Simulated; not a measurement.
**GaAs (P6_3mc): from the cell to its phonons**

Wanted: phonon frequencies of GaAs (P6_3mc) and what follows from them.

Program: an electronic-structure code. Level of theory: DFT LDA, scalar-relativistic, plane waves, PAW; PAW set soft_1. Results are calculated unless marked as measured.

## Step 1: Starting point

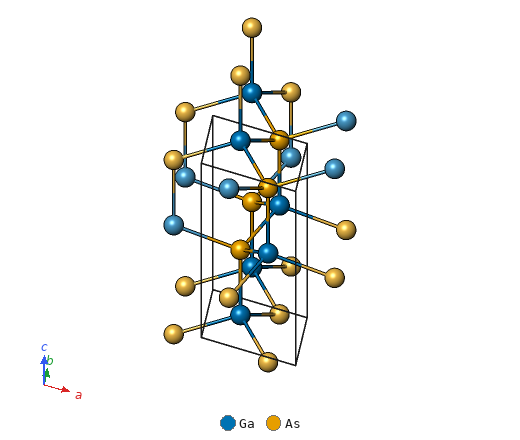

The starting structure, seen from a free direction (gallium blue, arsenic orange). 1×2×1 cells are drawn. Some periodic images of atoms are drawn too.

## Step 2: Relaxation

The cell and atoms are relaxed, since residual forces and stress would shift the frequencies.

The input, input.yaml:

```yaml
crystal:
  lattice:
    - [3.9935904432, 0.0, 0.0]
    - [-1.9967952216, 3.4585507761, 0.0]
    - [0.0, 0.0, 6.58610919]
  atoms:
    - { symbol: Ga, position: [0.33333333, 0.66666667, 0.9999841] }
    - { symbol: Ga, position: [0.66666667, 0.33333333, 0.4999841] }
    - { symbol: As, position: [0.33333333, 0.66666667, 0.3740159] }
    - { symbol: As, position: [0.66666667, 0.33333333, 0.8740159] }
kpoints:
  mp_grid: { grid: [9, 9, 6] }
hamiltonian:
  xc: lda
  pseudopotentials: { kind: paw, paw: { folder: soft_1 }, xc_functional: pbe }
scf:
  occupations: { method: gaussian, width: 0.01 }
output:
  forces: true
  stress: true
  eigenvalues: true
relax:
  adjacent_minimum: "off"
  f_tol: 0.005
  max_steps: 80
  cell: { stress_tol: 0.05 }
```

On the command line:

```bash
$ dft run input.yaml --threads 4 --pin off --max-ram 16384MiB --backend cpu --events-out ev --progress --plain --runs-dir out
```

Numbers of over 12 decimals in the logs are rounded to 6 here.

The program printed:

```text
Engine: dft, aarch64-unknown-linux-gnu
Pseudopotentials: kind: paw
Pseudopotential: Ga, paw, valence charge 13, recommended cutoff 420 eV (normal), soft_1/Ga.paw
Pseudopotential: As, paw, valence charge 15, recommended cutoff 420 eV (normal), soft_1/As.paw
Functional definition: SPW92
  exchange = slater_x
  correlation = pw_c
Crystal: 4 atoms, lattice volume = 90.968 Å³
Basis set: ecut = 420 eV, 1763 PW (Γ)
Bands: 34, of which v1, the nominal top of the filled ones, is band 28 counted from 1 (27 counted from 0)
Symmetry: 12 space group operations
Space group: P63mc (ITA 186), of the structure as read, at distance tolerance 4.5e-5 Å
k-points: 48 of 486 (time reversal used)
Non-local potential: Ga, projectors of the file, l = 0: 2, l = 1: 2, l = 2: 3, l = 3: 1
Non-local potential: As, projectors of the file, l = 0: 2, l = 1: 2, l = 2: 3, l = 3: 1
PAW form: soft (Blöchl's): semilocal exchange-correlation on the pseudo side does not see the compensation charge
PAW frozen core: Ga, regenerated for the run's functional, and the local potential with it (the file was generated under x = pbe(κ = 0.804, μ = 0.219515), c = pbe(β = 0.066725))
PAW frozen core: As, regenerated for the run's functional, and the local potential with it (the file was generated under x = pbe(κ = 0.804, μ = 0.219515), c = pbe(β = 0.066725))
PAW one-centre angular grid: Ga, 590 points (default); XC on 64 Gauss nodes
PAW one-centre angular grid: As, 590 points (default); XC on 64 Gauss nodes
Initial density: superposition of atomic densities (chi_scale 0.1, normalization cell, long waves kept (reshape's long-wave potential 0.00 eV rms))
Initial wavefunctions: pseudopotential atomic-orbital guess
Functional: x = slater, c = lda
SCF iter   1: F=—  HF=-16962.845888 eV  |F-HF|=—  |Δ(HF+E_count)|=         —  Δρ=4.15e-2  dr2=9.70e-1  ethr=3.10e-3  ⟨swp⟩=6.0  Hψ=6161  notcnv=0
preconditioner: auto → Resta (q_TF=auto, 2.516 Å⁻¹)  ε∞=3.5  [insulator: Δε(μ)=0.319 eV  Ē_g=14.894 eV  σ=0.010 eV  W_gap=1.00  n_scr=22 (ndim 8)  ℏωp=23.4 eV  f_vac=0.016  D(μ)=0.00/eV (n_scr^D=0)  ε∞_Penn≈3.5]
SCF iter   2: F=—  HF=-16962.656573 eV  |F-HF|=—  |Δ(HF+E_count)|=   1.89e-1  Δρ=2.25e-2  dr2=3.37e-1  ethr=1.73e-3  ⟨swp⟩=2.0  Hψ=2235  notcnv=0  defer=69
SCF iter   3: F=—  HF=-16962.548925 eV  |F-HF|=—  |Δ(HF+E_count)|=   1.08e-1  Δρ=2.84e-3  dr2=8.65e-3  ethr=6.02e-4  ⟨swp⟩=2.9  Hψ=2575  notcnv=0  defer=69
SCF iter   4: F=—  HF=-16962.542570 eV  |F-HF|=—  |Δ(HF+E_count)|=   6.35e-3  Δρ=1.79e-3  dr2=2.51e-3  ethr=1.54e-5  ⟨swp⟩=3.0  Hψ=2827  notcnv=0  defer=69
SCF iter   5: F=—  HF=-16962.543175 eV  |F-HF|=—  |Δ(HF+E_count)|=   6.05e-4  Δρ=5.70e-4  dr2=2.66e-4  ethr=4.48e-6  ⟨swp⟩=3.0  Hψ=2638  notcnv=0  defer=69
SCF iter   6: F=—  HF=-16962.543188 eV  |F-HF|=—  |Δ(HF+E_count)|=   1.34e-5  Δρ=1.10e-4  dr2=1.07e-5  ethr=4.75e-7  ⟨swp⟩=2.0  Hψ=2583  notcnv=0  defer=69
SCF iter   7: F=—  HF=-16962.543193 eV  |F-HF|=—  |Δ(HF+E_count)|=   4.57e-6  Δρ=3.68e-5  dr2=1.07e-6  ethr=1.91e-8  ⟨swp⟩=2.0  Hψ=2919  notcnv=0  defer=69
SCF iter   8: F=—  HF=-16962.543193 eV  |F-HF|=—  |Δ(HF+E_count)|=   5.47e-7  Δρ=1.72e-5  dr2=2.16e-7  ethr=1.91e-9  ⟨swp⟩=2.0  Hψ=2907  notcnv=0  defer=69
SCF iter   9: F=-16962.543193 eV  HF=-16962.543193 eV  |F-HF|=2.35e-9  |Δ(HF+E_count)|=   8.03e-8  Δρ=2.20e-6  dr2=3.51e-9  ethr=1.79e-10  ⟨swp⟩=9.2  Hψ=6607  notcnv=0
SCF 1 converged in 9 iterations: F = -16962.543193 eV  dr2 = 3.51e-9
  greatest PAW one-centre occupation: 0.999 electrons in one spin orbital (limit 2), on the As atom at site 3 (counted from 0), in its partial waves of l = 2
relax step   1: F+E_penalty+E_count = -16962.54319260 eV  Δ(F+E_penalty+E_count) = +0.000e0 eV  max|allowed force component| = 2.929e-3 eV/Å  Δτ_max = 0.0000 Å  P = -2.361 GPa  Ω = 90.968 Å³  (9 SCF iters, dr2 threshold 1.00e-7 eV, accepted)
Crystal: 4 atoms, lattice volume = 88.318 Å³
Basis set: ecut = 420 eV, 1761 PW (Γ)
Initial density: handed on by an earlier stage of this run
Initial wavefunctions: those handed on with the density
iter 1 solved again at ethr=3.40e-6 eV; its pass at ethr=3.10e-3 eV (dr2=1.91e-3 eV) is discarded
SCF iter   1: F=—  HF=-16962.567127 eV  |F-HF|=—  |Δ(HF+E_count)|=         —  Δρ=1.36e-3  dr2=1.88e-3  ethr=3.40e-6  ⟨swp⟩=2.2  Hψ=8476  notcnv=0
preconditioner: auto → Resta (q_TF=auto, 2.529 Å⁻¹)  ε∞=3.6  [insulator: Δε(μ)=0.468 eV  Ē_g=14.747 eV  σ=0.010 eV  W_gap=1.00  n_scr=22 (ndim 8)  ℏωp=23.7 eV  f_vac=0.064  D(μ)=0.00/eV (n_scr^D=0)  ε∞_Penn≈3.6]
SCF iter   2: F=—  HF=-16962.566753 eV  |F-HF|=—  |Δ(HF+E_count)|=   3.74e-4  Δρ=7.74e-4  dr2=6.92e-4  ethr=3.36e-6  ⟨swp⟩=1.6  Hψ=1701  notcnv=0
SCF iter   3: F=—  HF=-16962.566599 eV  |F-HF|=—  |Δ(HF+E_count)|=   1.54e-4  Δρ=1.79e-4  dr2=3.32e-5  ethr=1.24e-6  ⟨swp⟩=3.0  Hψ=3264  notcnv=0
SCF iter   4: F=—  HF=-16962.566577 eV  |F-HF|=—  |Δ(HF+E_count)|=   2.19e-5  Δρ=9.19e-5  dr2=5.94e-6  ethr=5.93e-8  ⟨swp⟩=2.0  Hψ=2976  notcnv=0
SCF iter   5: F=—  HF=-16962.566580 eV  |F-HF|=—  |Δ(HF+E_count)|=   2.92e-6  Δρ=2.80e-5  dr2=8.59e-7  ethr=1.06e-8  ⟨swp⟩=3.0  Hψ=3703  notcnv=0
SCF iter   6: F=-16962.566579 eV  HF=-16962.566579 eV  |F-HF|=1.77e-8  |Δ(HF+E_count)|=   6.07e-7  Δρ=7.22e-6  dr2=5.08e-8  ethr=7.14e-10  ⟨swp⟩=5.8  Hψ=7342  notcnv=0
SCF 2 converged in 6 iterations: F = -16962.566579 eV  dr2 = 5.08e-8
  greatest PAW one-centre occupation: 0.999 electrons in one spin orbital (limit 2), on the As atom at site 2 (counted from 0), in its partial waves of l = 2
relax step   2: F+E_penalty+E_count = -16962.56657943 eV  Δ(F+E_penalty+E_count) = -2.339e-2 eV  max|allowed force component| = 1.649e-3 eV/Å  Δτ_max = 0.0001 Å  P = -0.359 GPa  Ω = 88.318 Å³  energy of the carried Pulay correction = +4.229e-4 eV  (6 SCF iters, dr2 threshold 4.00e-7 eV, accepted)
Crystal: 4 atoms, lattice volume = 87.857 Å³
iter 1 solved again at ethr=1.18e-7 eV; its pass at ethr=3.10e-3 eV (dr2=6.58e-5 eV) is discarded
SCF iter   1: F=—  HF=-16962.567159 eV  |F-HF|=—  |Δ(HF+E_count)|=         —  Δρ=2.55e-4  dr2=6.37e-5  ethr=1.18e-7  ⟨swp⟩=2.5  Hψ=7740  notcnv=0
preconditioner: auto → Resta (q_TF=auto, 2.531 Å⁻¹)  ε∞=3.6  [insulator: Δε(μ)=0.502 eV  Ē_g=14.757 eV  σ=0.010 eV  W_gap=1.00  n_scr=22 (ndim 8)  ℏωp=23.8 eV  f_vac=0.067  D(μ)=0.00/eV (n_scr^D=0)  ε∞_Penn≈3.6]
SCF iter   2: F=—  HF=-16962.567146 eV  |F-HF|=—  |Δ(HF+E_count)|=   1.26e-5  Δρ=1.45e-4  dr2=2.35e-5  ethr=1.14e-7  ⟨swp⟩=1.0  Hψ=1632  notcnv=0
SCF iter   3: F=—  HF=-16962.567141 eV  |F-HF|=—  |Δ(HF+E_count)|=   4.70e-6  Δρ=3.61e-5  dr2=1.31e-6  ethr=4.19e-8  ⟨swp⟩=3.0  Hψ=3021  notcnv=0
SCF iter   4: F=-16962.567140 eV  HF=-16962.567140 eV  |F-HF|=5.35e-8  |Δ(HF+E_count)|=   1.05e-6  Δρ=1.74e-5  dr2=2.16e-7  ethr=6.19e-10  ⟨swp⟩=6.0  Hψ=7507  notcnv=0
SCF 3 converged in 4 iterations: F = -16962.567140 eV  dr2 = 2.16e-7
relax step   3: F+E_penalty+E_count = -16962.56714026 eV  Δ(F+E_penalty+E_count) = -5.608e-4 eV  max|allowed force component| = 1.697e-3 eV/Å  Δτ_max = 0.0006 Å  P = +0.024 GPa  Ω = 87.857 Å³  energy of the carried Pulay correction = +4.978e-4 eV  (4 SCF iters, dr2 threshold 3.47e-7 eV, accepted)
Initial wavefunctions: pseudopotential atomic-orbital guess (no wavefunctions were taken with the density)
iter 1 solved again at ethr=1.41e-7 eV; its pass at ethr=3.10e-3 eV (dr2=7.91e-5 eV) is discarded
SCF iter   1: F=—  HF=-16962.566662 eV  |F-HF|=—  |Δ(HF+E_count)|=         —  Δρ=4.11e-5  dr2=6.15e-7  ethr=1.41e-7  ⟨swp⟩=3.1  Hψ=10366  notcnv=0
preconditioner: auto → Resta (q_TF=auto, 2.531 Å⁻¹)  ε∞=3.6  [insulator: Δε(μ)=0.501 eV  Ē_g=14.755 eV  σ=0.010 eV  W_gap=1.00  n_scr=22 (ndim 8)  ℏωp=23.8 eV  f_vac=0.067  D(μ)=0.00/eV (n_scr^D=0)  ε∞_Penn≈3.6]
SCF iter   2: F=—  HF=-16962.566664 eV  |F-HF|=—  |Δ(HF+E_count)|=   1.97e-6  Δρ=3.23e-5  dr2=4.12e-7  ethr=1.10e-9  ⟨swp⟩=2.0  Hψ=2641  notcnv=0
SCF iter   3: F=—  HF=-16962.566664 eV  |F-HF|=—  |Δ(HF+E_count)|=   6.12e-8  Δρ=4.35e-6  dr2=1.98e-8  ethr=7.36e-10  ⟨swp⟩=2.0  Hψ=2121  notcnv=0
SCF iter   4: F=—  HF=-16962.566664 eV  |F-HF|=—  |Δ(HF+E_count)|=   3.54e-8  Δρ=1.98e-6  dr2=4.53e-9  ethr=3.53e-11  ⟨swp⟩=2.0  Hψ=2976  notcnv=0
SCF iter   5: F=—  HF=-16962.566664 eV  |F-HF|=—  |Δ(HF+E_count)|=   2.37e-9  Δρ=1.24e-6  dr2=1.47e-9  ethr=8.10e-12  ⟨swp⟩=2.0  Hψ=2976  notcnv=0
SCF iter   6: F=—  HF=-16962.566664 eV  |F-HF|=—  |Δ(HF+E_count)|=  9.50e-10  Δρ=2.51e-7  dr2=8.53e-11  ethr=2.63e-12  ⟨swp⟩=2.0  Hψ=2874  notcnv=0
SCF iter   7: F=-16962.566664 eV  HF=-16962.566664 eV  |F-HF|=3.64e-12  |Δ(HF+E_count)|=  7.64e-11  Δρ=9.14e-8  dr2=3.06e-12  ethr=1.00e-12  ⟨swp⟩=4.1  Hψ=5877  notcnv=0
SCF 4 converged in 7 iterations: F = -16962.566664 eV  dr2 = 3.06e-12
relax step   4: F+E_penalty+E_count = -16962.56666383 eV  Δ(F+E_penalty+E_count) = +4.764e-4 eV  max|allowed force component| = 1.674e-3 eV/Å  Δτ_max = 0.0000 Å  P = +0.023 GPa  Ω = 87.857 Å³  stress off target by 3.24e-2 GPa  SCF on the basis re-selected at this cell (its energy is not comparable with the rows above)  (7 SCF iters)
basis re-selected at this cell: Δ(F+E_penalty+E_count) = +4.764e-4 eV, ΔP = -0.001 GPa vs the last step (what re-selecting the basis moved, of the pressure what is left beyond the Pulay correction that the steps carried, after the strain that the cell walked since its last selection, with what the two solves' SCF thresholds leave and, on support functions, any second-order correction that the steps lacked; it is no m [...]
SCF converged after 7 iterations
Free energy (F): -16962.566664 eV
Harris-Foulkes:  -16962.566664 eV  (|F-HF|=3.64e-12)
Internal energy: -16962.566664 eV  (E = F + TS)
E sigma→0 (E₀):  -16962.566664 eV
Fermi energy:    8.343672 eV
--- Per-component energies (eV) ---
  E_band       = -644.321960
  E_kinetic    = 422.793965
  E_local      = -7267.131668  (includes V_loc(G=0)·N_el)
  E_nonlocal   = -962.023882
  E_hartree    = 4240.227097
  E_xc         = -267.782538
  E_vxc        = -262.395581  (∫ρ·V_xc dr)
  E_paw        = -7695.309225  (= ΣΔE_a)
  E_vpaw       = -1056.018628  (= ΣTr[D̂ρ^β])
  E_aug_tail   = -0.000401  (compensation charges beyond the density's cutoff)
  E_ewald      = -5440.947433
  E_core_change = 7.607421  (= ΣΔE_core)
  E_smearing   = -0.000000  (= −TS)
  E_closure    = 0.000000  (closes the sum)
  Σ components = -16962.566664   (vs F -16962.566664, Δ=0.00e0)
--- Forces (eV/Å), atoms counted from 1 ---
  atom   1  Ga     0.00000000     0.00000000    -0.00167416
  atom   2  Ga    -0.00000000    -0.00000000    -0.00167416
  atom   3  As     0.00000000    -0.00000000     0.00167419
  atom   4  As     0.00000000     0.00000000     0.00167419
  max |Σ_I F_I| component: 5.49e-8 eV/Å
--- Stress (GPa, compression-positive) ---
        0.032352       0.000000       0.000000
        0.000000       0.032352       0.000000
        0.000000       0.000000       0.003414
  P = ⅓ Tr σ = 0.0227 GPa (0.227 kbar)
--- Band table (eV; the first three rows and the last of 48) ---
  k-point 0: bands = [... 24 lower, 6.7851, 7.8898, 8.0931, 8.0931, 8.5941, 8.7381, 11.5238, 11.5238, ... 2 higher]
  k-point 1: bands = [... 24 lower, 6.8533, 6.8533, 7.9751, 7.9751, 8.8275, 9.5745, 11.6358, 11.6358, ... 2 higher]
  k-point 2: bands = [... 24 lower, 7.0494, 7.0494, 7.6855, 7.6855, 9.0897, 9.8773, 11.9373, 11.9373, ... 2 higher]
  k-point 47: bands = [... 24 lower, 4.0349, 4.0349, 6.2545, 6.2545, 10.0761, 10.0761, 12.7101, 12.7101, ... 2 higher]
--- Relaxed structure (3 steps of the walk, 3 accepted, 1 SCFs on fresh bases) ---
  F+E_penalty+E_count = -16962.56666383 eV   max|allowed force component| = 1.674e-3 eV/Å   (the final SCF, on the basis selected at the relaxed cell)
  cell:  # Å, volume = 87.8567 Å³
    - [3.947103, 0.0, 0.0]
    - [-1.973551, 3.418291, 0.0]
    - [0, 0.0, 6.511592]
  atoms:
    - { symbol: Ga, position: [0.333333, 0.666667, 1.000096] }
    - { symbol: Ga, position: [0.666667, 0.333333, 0.500096] }
    - { symbol: As, position: [0.333333, 0.666667, 0.373904] }
    - { symbol: As, position: [0.666667, 0.333333, 0.873904] }
```

Run time: 14 s. Hardware: 4 threads of Arm Neoverse V2, shared host; peak memory 0.44 GiB.

Step by step:

```tsv
step	energy less that of the first step (eV)	largest force component (eV/Å)	pressure (GPa)	volume (Å³)
1	0.0000	0.0029	-2.36	90.97
2	-0.0234	0.0016	-0.36	88.32
3	-0.0239	0.0017	0.02	87.86
4*	-0.0235	0.0017	0.02	87.86
```

Relaxation steps marked * repeat the geometry before them on a plane-wave basis chosen anew for their cell, so energy and pressure can jump there.

The run keeps the 12 symmetry operations that it works with, so distortions that break them were not tested.

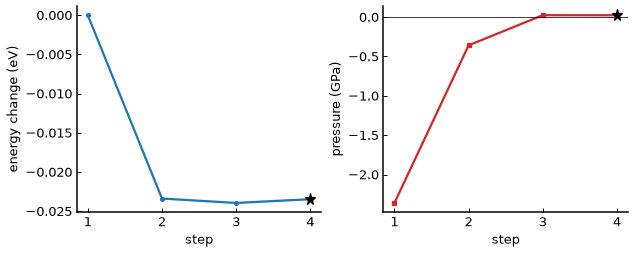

Energy and pressure along the relaxation. Stars mark steps on a basis chosen anew.

```tsv
conventional cell, symmetrised	before	after	change
a (Å)	3.994	3.947	-1.2 %
b (Å)	3.994	3.947	-1.2 %
c (Å)	6.586	6.512	-1.1 %
volume (Å³/atom)	22.74	21.96	-3.4 %
```

Final coordinates:

```xyz
4
Lattice="3.9471 0.0000 0.0000 -1.9736 3.4183 0.0000 0.0000 0.0000 6.5116" Properties=species:S:1:pos:R:3 pbc="T T T"
Ga    0.0000    2.2789    6.5122
Ga    1.9736    1.1394    3.2564
As    0.0000    2.2789    2.4347
As    1.9736    1.1394    5.6905
```

Numbers from this step:

```
pressure           : 0.02271 GPa
gap on the k-mesh  : 0.5010 eV
volume per atom    : 21.96 Å³
direct gap on mesh : 0.5010 eV
```

In this step the volume went from 22.74 to 21.96 Å³/atom.

## Step 3: Tight relaxation, k-mesh 9×9×6

Phonons need a cell at rest on their own settings, so the relaxation is repeated with tight tolerances on forces and stress, using the mesh and the filling of the phonon run that follows.

input.yaml, the sections that differ from step 2:

```yaml
crystal:
  lattice:
    - [3.947102789, 0.0, 0.0]
    - [-1.9735513945, 3.4182912867, 0.0]
    - [0.0, 0.0, 6.5115924217]
  atoms:
    - { symbol: Ga, position: [0.3333333333, 0.6666666667, 1.0000964468] }
    - { symbol: Ga, position: [0.6666666667, 0.3333333333, 0.5000964468] }
    - { symbol: As, position: [0.3333333333, 0.6666666667, 0.3739035532] }
    - { symbol: As, position: [0.6666666667, 0.3333333333, 0.8739035532] }
scf:
  occupations: { method: fixed }
relax:
  adjacent_minimum: "off"
  f_tol: 0.001
  max_steps: 60
  cell: { stress_tol: 0.01 }
# kpoints, hamiltonian, output: as in step 2
```

The program printed:

```text
[...]
Crystal: 4 atoms, lattice volume = 87.857 Å³
Basis set: ecut = 420 eV, 1761 PW (Γ)
Bands: 34, of which v1, the nominal top of the filled ones, is band 28 counted from 1 (27 counted from 0)
Symmetry: 12 space group operations
[...]
k-points: 48 of 486 (time reversal used)
[...]
--- Relaxed structure (3 steps of the walk, 3 accepted, 1 SCFs on fresh bases) ---
[...]
cell:  # Å, volume = 87.8838 Å³
    - [3.947885, 0.0, 0]
    - [-1.973942, 3.418968, 0]
    - [1.0508524258305855e-19, 0, 6.511024]
  atoms:
    - { symbol: Ga, position: [0.333333, 0.666667, 1.000062] }
    - { symbol: Ga, position: [0.666667, 0.333333, 0.500062] }
    - { symbol: As, position: [0.333333, 0.666667, 0.373938] }
    - { symbol: As, position: [0.666667, 0.333333, 0.873938] }
[key lines of the parts left out:]
SCF converged after 7 iterations
Free energy (F): -16962.566669 eV
Fermi energy:    8.087858 eV
P = ⅓ Tr σ = 0.0004 GPa (0.004 kbar)
```

Wall time 15 s (4 threads); peak memory 0.44 GiB.

Little changed from the start: no atom moved by 0.005 Å and no cell edge by 0.1 %.

This step gave:

```
pressure           : 4.21e-4 GPa
gap on the k-mesh  : 0.5002 eV
volume per atom    : 21.97 Å³
direct gap on mesh : 0.5002 eV
```

The largest force component left is 0.087 meV/Å and the pressure is 0.000 GPa, within the tolerances set. The cell now holds 21.97 Å³/atom.

## Step 4: A first phonon run

The phonons are first tried on the mesh that the gap suggested.

input.yaml, the sections that differ from step 3:

```yaml
crystal:
  lattice:
    - [3.9478847616, 0.0, 0.0]
    - [-1.9739423808, 3.4189684948, 0.0]
    - [0.0, 0.0, 6.5110238606]
  atoms:
    - { symbol: Ga, position: [0.3333333333, 0.6666666667, 1.0000619263] }
    - { symbol: Ga, position: [0.6666666667, 0.3333333333, 0.5000619263] }
    - { symbol: As, position: [0.3333333333, 0.6666666667, 0.3739380737] }
    - { symbol: As, position: [0.6666666667, 0.3333333333, 0.8739380737] }
output:
  eigenvalues: true
phonons:
  method: dfpt
  dielectric: true
  rigid_motions: translations
# kpoints, hamiltonian, scf: as in step 3
# relax: removed
```

The program printed:

```text
[...]
Crystal: 4 atoms, lattice volume = 87.884 Å³
Basis set: ecut = 420 eV, 1761 PW (Γ), exchange–correlation on 54×54×96 points (8 copies of the dense FFT grid, shifted against one another)
Bands: 34, of which v1, the nominal top of the filled ones, is band 28 counted from 1 (27 counted from 0)
Symmetry: 12 space group operations
k-points: 140 of 486 (irreducible under 2 space group operations, time reversal used)
[...]
optical modes at Γ + LO–TO along q̂ = [1.0000, 0.0000, 0.0000]:
      ω (cm⁻¹)  modes    IR ((D/Å)²/amu)
[...]
optical modes at Γ + LO–TO along q̂ = [0.0000, 1.0000, 0.0000]:
      ω (cm⁻¹)  modes    IR ((D/Å)²/amu)
[...]
optical modes at Γ + LO–TO along q̂ = [0.0000, 0.0000, 1.0000]:
      ω (cm⁻¹)  modes    IR ((D/Å)²/amu)
[...]
238.36      1             0.0000
        258.60      2             0.0000
        269.71      2             9.4221
        286.42      1             5.7384
[key lines of the parts left out:]
SCF converged after 11 iterations
Free energy (F): -16962.566670 eV
Fermi energy:    8.087858 eV
```

The job ended after 3.4 min (4 threads; peak memory 3.7 GiB).

This step gave:

```
sum-rule residual before enforcement                    : 1.35e-4 eV/Å²
miss of the charge sum rule                             : 0.04762 e
estimated error of the dielectric tensor                : 0.4335
estimated error of the Born charges                     : 0.2491 e
point group                                             : 6mm
highest optical mode at the zone centre (no LO-TO term) : 269.7 cm⁻¹
lowest optical zone-centre mode                         : 55.33 cm⁻¹
mean high-frequency dielectric constant                 : 13.10
largest Born charge (third of the trace)                : 1.987 e
mean static dielectric constant                         : 14.79
top of the zone-centre spectrum with the field          : 286.4 cm⁻¹
```

The highest optical mode at Γ without the field comes at 269.7 cm⁻¹, but the log warns of the mesh: “the force constants stand on the 9×9×6 k-mesh, whose period is 7.76 times the interband length at k = (0.0000, 0.0000, 0.0000), direct gap 0.500 eV, under 14: take them and everything formed from them as unconverged”.

(Part 1 of 2 ends here.)

[Logs are printed without paths, hosts, clocks, repeated set-up lines and the standing remarks that a program may print on its own settings, such as how far it seeks lower states.]

[Hosts, paths, dates, database ids (printed as entryN), source tags and the programs' standing remarks are cut or masked in the printed files.]
